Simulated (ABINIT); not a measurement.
A series of runs on Diamond (Fd-3m, 2 atoms a cell).

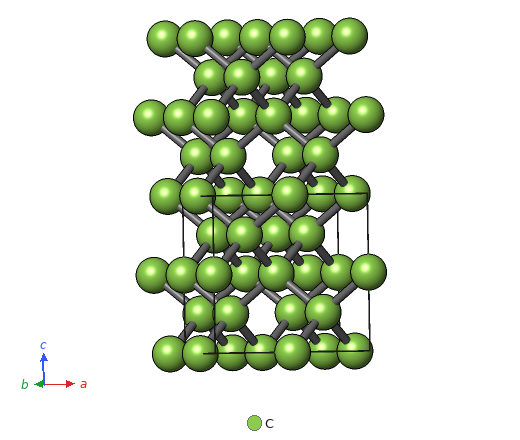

The structure (carbon green). 1×2×2 conventional cells are drawn. Some periodic images of atoms are drawn too.

```xyz
2
Lattice="0.0000 1.7834 1.7834 1.7834 0.0000 1.7834 1.7834 1.7834 0.0000" Properties=species:S:1:pos:R:3 pbc="T T T"
C     0.0000    0.0000    0.0000
C     0.8917    0.8917    0.8917
```

The cell and positions come from the Crystallography Open Database and are kept as given unless a step says otherwise.

G0W0 on PBE (8×8×8 mesh, Godby-Needs plasmon pole), bands and screening cutoff raised together. Program: ABINIT 10.8.3.

```csv
run,1000 / bands,G0W0 gap (eV)
"291 bands, screening to 598.7 eV",3.436,5.547
"137 bands, screening to 359.2 eV",7.299,5.520
"90 bands, screening to 269.4 eV",11.11,5.487
"61 bands, screening to 203.5 eV",16.39,5.427
"39 bands, screening to 149.7 eV",25.64,5.408
```

Fit the values against 1000 / bands by a straight line and predict the withheld run, 202 bands, screening to 466.9 eV (1000 / bands = 4.95). How good is the prediction?

Least squares: the means are x = 12.78 and y = 5.478 eV; Σ(x − x̄)(y − ȳ) = -1.974 and Σ(x − x̄)² = 298.6, so the slope is -0.006613.

G0W0: 5.562 −0.00661 x eV, with an r.m.s. residual of 0.014 eV. It predicts 5.530 eV; the run gave 5.538 eV, a miss of +0.008 eV, 6 % of the range of the series. The prediction is good.

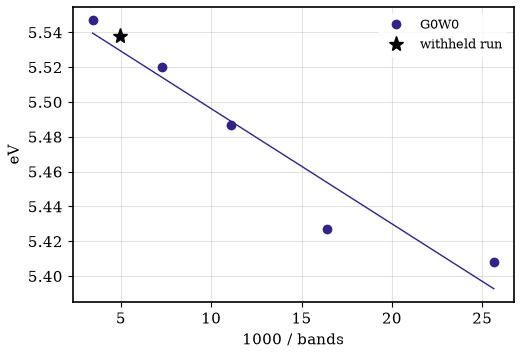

The fit and the withheld run.

The intercept estimates the gap at the basis limit on this mesh.

Limits: not at the basis limit.

Wall times in the study that this comes from, which may hold more runs than are used here (ABINIT, PBE, C, 2 atoms, cutoff 37 Ha), all on 4 MPI ranks of Arm Neoverse V1, shared host:

| run | k-mesh | bands | screening cutoff | frequencies | wall time |
| --- | --- | --- | --- | --- | --- |
| SCF | 10×10×10 | – | – | – | 3.9 s |
| states at fixed density | 8×8×8 | 299 | – | – | 8.6 s |
| screening | 8×8×8 | 39 | 5.5 Ha | plasmon pole | 22 s |
| G0W0 self-energy | 8×8×8 | 39 | 5.5 Ha | plasmon pole | 4.7 s |
| screening | 8×8×8 | 61 | 7.5 Ha | plasmon pole | 36 s |
| G0W0 self-energy | 8×8×8 | 61 | 7.5 Ha | plasmon pole | 6.7 s |
| screening | 8×8×8 | 90 | 9.9 Ha | plasmon pole | 65 s |
| G0W0 self-energy | 8×8×8 | 90 | 9.9 Ha | plasmon pole | 18 s |
| screening | 8×8×8 | 137 | 13.2 Ha | plasmon pole | 4.3 min |
| G0W0 self-energy | 8×8×8 | 137 | 13.2 Ha | plasmon pole | 59 s |
| screening | 8×8×8 | 202 | 17.2 Ha | plasmon pole | 8.2 min |
| G0W0 self-energy | 8×8×8 | 202 | 17.2 Ha | plasmon pole | 3 min |
| screening | 8×8×8 | 291 | 22 Ha | plasmon pole | 15 min |
| G0W0 self-energy | 8×8×8 | 291 | 22 Ha | plasmon pole | 7 min |

Each time is that of one step. Some steps read the files of earlier runs, which need not all be listed here.

[Paths, hosts, dates, memory and timing lines, banners, echoed tables and standing remarks are left out of the program output.]

[Logs are printed without paths, hosts, clocks, repeated set-up lines and the standing remarks that a program may print on its own settings, such as how far it seeks lower states.]

[Runs of the session that timed out or met a known fault of the program may be left out.]

[Hosts, paths, dates, database ids (printed as entryN), source tags and the programs' standing remarks are cut or masked in the printed files.]

[G0W0 gaps are taken among the corrected bands and points alone; a level outside them can change the order at an edge.]

[Where the unnamed code stands beside ABINIT at settings called matched, ABINIT's density can come from a denser mesh and the files from another edition; pairs whose starting gaps differed by over 0.03 eV were left out, so agreement reads better than it is.]
